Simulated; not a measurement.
# Sn_Sr (0) in a 54-atom cell of SrO (Fm-3m), part 2 of 2

One charge state (0) of a substitutional impurity in SrO (Fm-3m), run in a cell of 54 host atoms with 1 Sr taken out and 1 Sn put in.

Plane-wave PAW DFT, r2SCAN; relaxation and single points of a defect supercell.

So far: The starting structure; Relaxing the atoms, r2SCAN.

### 3. Single point

Level of this step: plane-wave PAW DFT, r2SCAN; single point of a neutral defect supercell on the structure relaxed with r2SCAN; PAW set soft_1.

The relaxed structure is kept and the sampling changed to a 2×2×2 shifted mesh. This run also reports how far each state near the gap is spread.

The sampling is now a 2×2×2 shifted mesh.

The input, q0.point/input.yaml:

```yaml
crystal:
  checkpoint: "../q0.relax.run"
  host: checkpoint
basis:
  ecutwfc: 500
  xc_grid: 2
hamiltonian:
  xc: r2scan
  pseudopotentials: { kind: paw, paw: { folder: soft_1 } }
kpoints:
  mp_grid: { grid: [2, 2, 2], shift: [0.5, 0.5, 0.5] }
scf:
  occupations: { method: fermi_dirac, width: 0.01 }
  max_iter: 100
output:
  forces: true
  eigenvalues: true
  charged_corrections:
    epsilon: 3.86
    static_epsilon: 21.43
    defect_position: [0.5, 0.5, 0.5]
  eigenstates: { localisation: true }
  populations: true
  band_densities: [{ bands: [v1, v1] }, { bands: [c1, c1] }]
  write_density: true
  write_potential: true
  volumetric_format: npy
  elf: true
checkpoint:
  read: "../q0.relax.run"
  write: "../q0.point.run"
  compress: false
  write_wavefunctions: false
  write_every: 100000
```

Started as:

```console
$ dft run input.yaml --threads 4 --pin off --max-ram 15073MiB --backend cpu --events-out ev --progress --plain --runs-dir out
```

Numbers of over 12 decimals in the logs are rounded to 6 here.

Log:

```text
[...]
crystal.checkpoint: the structure is that of <dir>, a `relax` run, at its step 9: its result, under r2scan at a charge of 0 e; 54 atoms read, 0 with a starting moment; crystal.structure_sha256 for this input is
[...]
Crystal: 54 atoms, lattice volume = 927.516 Å³
Basis set: ecut = 500 eV, 23505 PW (Γ), exchange–correlation on 160×160×160 points (8 copies of the dense FFT grid, shifted against one another)
Bands: 272, of which v1, the nominal top of the filled ones, is band 218 counted from 1 (217 counted from 0)
Symmetry: 1 space group operations
[...]
k-points: 4 of 8 (time reversal used)
[...]
Stability of the state it starts from, as read at its close in the unpolarized treatment: not read negative (Ritz values of 1 − χ₀K, real part plus size of imaginary part, from 1.0 to 1.7, by its mixing steps under no symmetry)
[...]
SCF iter   1: F=—  HF=-113910.442372 eV  |F-HF|=—  |Δ(HF+E_count)|=         —  Δρ=5.07e-4  dr2=2.68e-3  dr2_τ=1.31e-4  ethr=3.46e-7  ⟨swp⟩=10.5  Hψ=10880  notcnv=0  defer=21
eigensolver tolerance schedule calibrated: the retry pair's looser diagonalisation under-reported the residual by θ = 0.44 (0.11/decade); [...]
[...]
SCF iter   2: F=—  HF=-113910.441836 eV  |F-HF|=—  |Δ(HF+E_count)|=   5.37e-4  Δρ=2.54e-4  dr2=3.00e-4  dr2_τ=1.01e-4  ethr=3.46e-7  ⟨swp⟩=2.0  Hψ=1994  notcnv=0  defer=20
[...]
SCF iter   6: F=-113910.443478 eV  HF=-113910.443478 eV  |F-HF|=3.06e-8  |Δ(HF+E_count)|=   8.77e-8  Δρ=3.01e-6  dr2=6.98e-8  dr2_τ=8.83e-9  ethr=1.88e-11  ⟨swp⟩=22.0  Hψ=10536  notcnv=0
SCF 1 converged in 6 iterations: F = -113910.443478 eV  dr2 = 6.98e-8
[...]
SCF converged after 6 iterations
Free energy (F): -113910.443478 eV
[...]
Internal energy: -113910.443478 eV  (E = F + TS)
E sigma→0 (E₀):  -113910.443478 eV
Fermi energy:    10.269422 eV
[...]
--- Forces (eV/Å), atoms counted from 1 ---
  atom   1  Sr     0.00006076     0.00099141     0.00028422
  atom   2  O     -0.00051444    -0.00131396     0.00241865
  [... 22 atoms left out ...]
  atom  25  Sr    -0.00155076    -0.00364148     0.00382308
  [... 1 atom left out ...]
  atom  27  Sn    -0.00793244    -0.00879133     0.01352751
  [... 2 atoms left out ...]
  atom  30  O     -0.00854214    -0.00870208    -0.03204276
  atom  31  Sr    -0.00115862     0.00029112     0.00019574
  [... 2 atoms left out ...]
  atom  34  O     -0.00434509    -0.02022405    -0.01800997
  [... 1 atom left out ...]
  atom  36  O      0.02974132     0.01293418     0.00729408
  [... 6 atoms left out ...]
  atom  43  Sr     0.00090349    -0.00200033     0.00106572
  [... 2 atoms left out ...]
  atom  46  O     -0.02045890    -0.00323256    -0.01645515
  [... 1 atom left out ...]
  atom  48  O      0.01327684     0.03127663     0.00780819
  [... 3 atoms left out ...]
  atom  52  O      0.01648494     0.01661899     0.01970945
  [... 2 atoms left out ...]
  max |Σ_I F_I| component: 4.88e-3 eV/Å
--- Band table (eV) ---
[...]
[... further k-points left out ...]
--- Löwdin populations: 54 sites ---
  site symbol       q [e]
     0     Sr      8.3322
     1      O      7.3793
  [... 22 atoms left out ...]
    24     Sr      8.3330
  [... 1 atom left out ...]
    26     Sn     13.3620
  [... 2 atoms left out ...]
    29      O      7.1934
    30     Sr      8.3328
  [... 2 atoms left out ...]
    33      O      7.3338
  [... 1 atom left out ...]
    35      O      7.1938
  [... 6 atoms left out ...]
    42     Sr      8.3328
  [... 2 atoms left out ...]
    45      O      7.3338
  [... 1 atom left out ...]
    47      O      7.1938
  [... 3 atoms left out ...]
    51      O      7.3340
  [... 2 atoms left out ...]
  spilling = 0.017347 (of n_electrons = 436.000000)
--- Band densities, each state counted as filled ---
  window                                       electrons  max residual (eV)  cut levels
  bands: [v1, v1]                               2.000000             1.3e-9           0
  bands: [c1, c1]                               2.000000             2.2e-4           0
```

Elapsed: 2.2 min, on 4 threads of Arm Neoverse V1, shared host; peak memory 5.7 GiB.

Under r2SCAN at a 2×2×2 shifted mesh the largest force component on this structure is 0.03 eV/Å.

From eigenstates.tsv, first k-point; energies on the run's zero. The participation number counts the atoms that a state is spread over, of 54; bands count from 0.

```csv
spin,band,energy (eV),occupation,participation,largest share on,share
both,212,7.357,2.00,17.1,O46,0.13
both,213,7.378,2.00,19.7,O52,0.15
both,214,7.386,2.00,21.2,O34,0.09
both,215,7.452,2.00,21.7,O52,0.10
both,216,7.452,2.00,22.9,O34,0.09
both,217,8.859,2.00,7.2,Sn27,0.27
both,218,11.861,0.00,48.6,Sr1,0.03
both,219,11.892,0.00,47.9,Sr51,0.03
both,220,11.893,0.00,47.9,Sr51,0.03
both,221,12.291,0.00,41.2,Sn27,0.07
both,222,12.361,0.00,47.3,Sr41,0.04
```

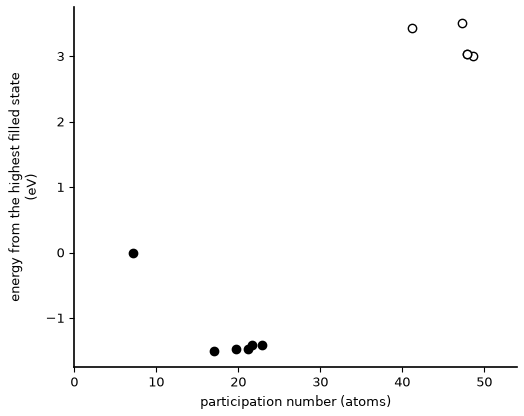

States next to the filling edge at the first k-point: energy against spread. Filled marks are occupied, open marks empty.

Under r2SCAN at the first k-point of a 2×2×2 shifted mesh, the highest filled state is spread over 7 of 54 atoms, and the lowest empty one, 3.00 eV above it, is spread over 49 of 54 atoms.

Löwdin populations of the atoms near the centre, and their excess over far atoms of the same element, which can also hold differences between inequivalent host sites (the log counts sites from 0):

```csv
atom,distance from the centre (Å),electrons,excess
Sn27,0.31,13.362,-
O48,2.43,7.194,-0.182
O36,2.43,7.194,-0.182
O30,2.44,7.193,-0.182
O52,2.81,7.334,-0.041
O46,2.81,7.334,-0.042
O34,2.82,7.334,-0.042
Sr43,3.55,8.333,0.002
```

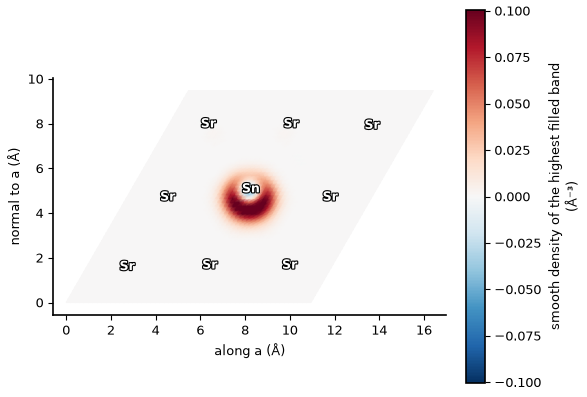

Smooth density of the highest filled band in the ac plane at fractional y = 0.500, through the centre, with atoms of Sr and Sn within 0.45 Å of it.

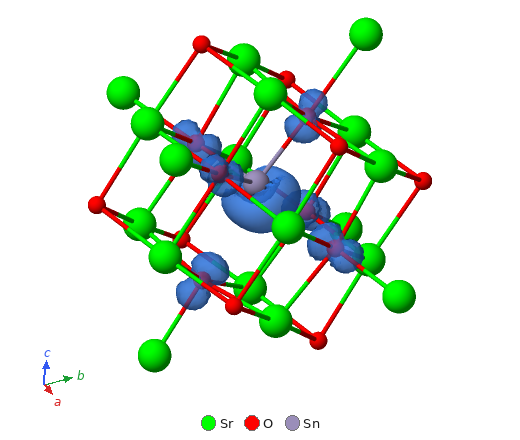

Surface of smooth density of the highest filled band = 0.059 Å⁻³, which holds about 50 % of the integral of its size. Atoms within 5.5 Å of the centre are drawn.

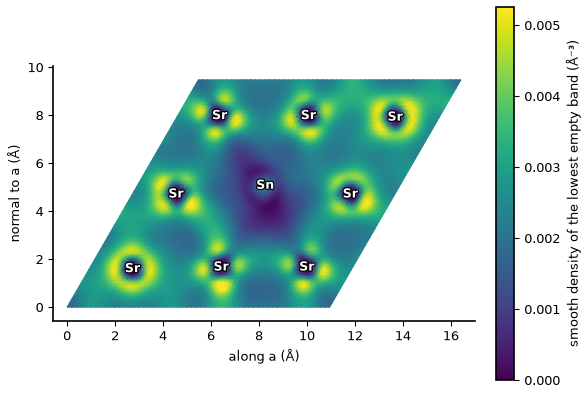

Smooth density of the lowest empty band in the ac plane at fractional y = 0.500, through the centre, with atoms of Sr and Sn within 0.45 Å of it.

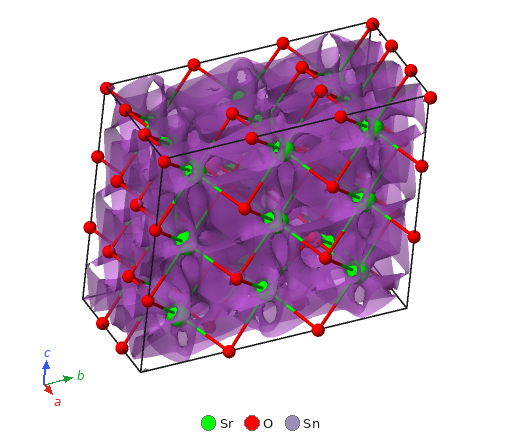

Surface of smooth density of the lowest empty band = 0.0022 Å⁻³, which holds about 70 % of the integral of its size. Bonds to atoms that aren't drawn are left out.

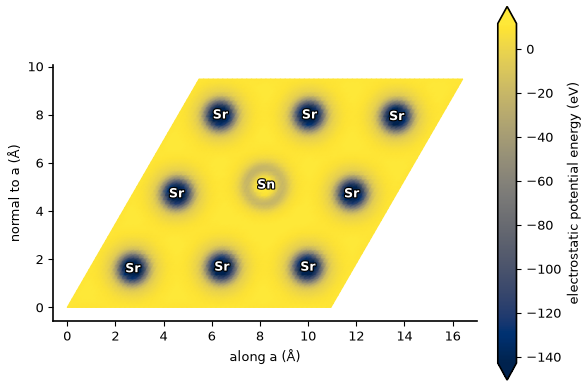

Electrostatic potential energy in the ac plane at fractional y = 0.500, through the centre, with atoms of Sr and Sn within 0.45 Å of it. With pseudopotentials it is smooth inside the atoms' cores, unlike the true potential.

From the caveats of place-levels on the r2SCAN run of this state at a 2×2×2 shifted mesh, each cut to its opening words:

- charge 0: its alignment with the host at atomic sites is doubtful: the cell is too small to show whether the defect's potential has decayed: take a larger one
- charge 0: the far atoms show a dipole or second moment of the defect's charge, for which the correction takes or leaves out 0.062 eV: further moments aren't read, and [...]

### 4. What came out

```json
{
 "charge": "0",
 "total moment": "none, the run has no spin polarisation",
 "energy gained in the first finished relaxation of this state as set up": "0.59 eV, from the randomly displaced start",
 "largest displacement from the ideal sites": "0.31 Å",
 "neighbours of Sn27": "O 2.26, O 2.26, O 2.26, O 3.00, O 3.00, O 3.00 Å",
 "move of Sn27 off its site": "0.31 Å",
 "highest filled state at the first k-point": "spread over 7 of 54 atoms",
 "lowest empty state at the first k-point": "3.00 eV above it, spread over 49 of 54 atoms"
}
```

**Reading.** At charge 0 the cell relaxes by 0.59 eV from its start (a figure that depends in part on that start) in its first finished relaxation; after the last one (r2SCAN) atoms stand up to 0.31 Å from the ideal sites; at the first k-point the highest filled state is spread over 7 of 54 atoms and the lowest empty one lies 3.00 eV above it. place-levels (r2SCAN) holds charge 0 at 0 μB, and puts (+1/0) at 1.58 eV (no change of the lowest state) and (0/−1) at 3.83 eV (with band filling) above the valence top, with a gap of 3.80 eV. The energy fell by 0.593 eV from the randomly displaced start; against the sites as typed, Sn27 ends farthest off, by 0.31 Å, once the mean shift is taken out. Limits: r2SCAN makes the gap too small and tends to spread out bound carriers; spin–orbit coupling, which can matter with heavy atoms, is left out.

[Logs are printed without paths, hosts, clocks, repeated set-up lines and the standing remarks that a program may print on its own settings, such as how far it seeks lower states.]

[Hosts, paths, dates, database ids (printed as entryN), source tags and the programs' standing remarks are cut or masked in the printed files.]

[A defect's name tells the site on which it was built; relaxed atoms can leave that site.]

[For some hosts the program warned that the k-mesh of the response run may be too coarse for force constants and the static dielectric constant; such warnings are not shown here.]
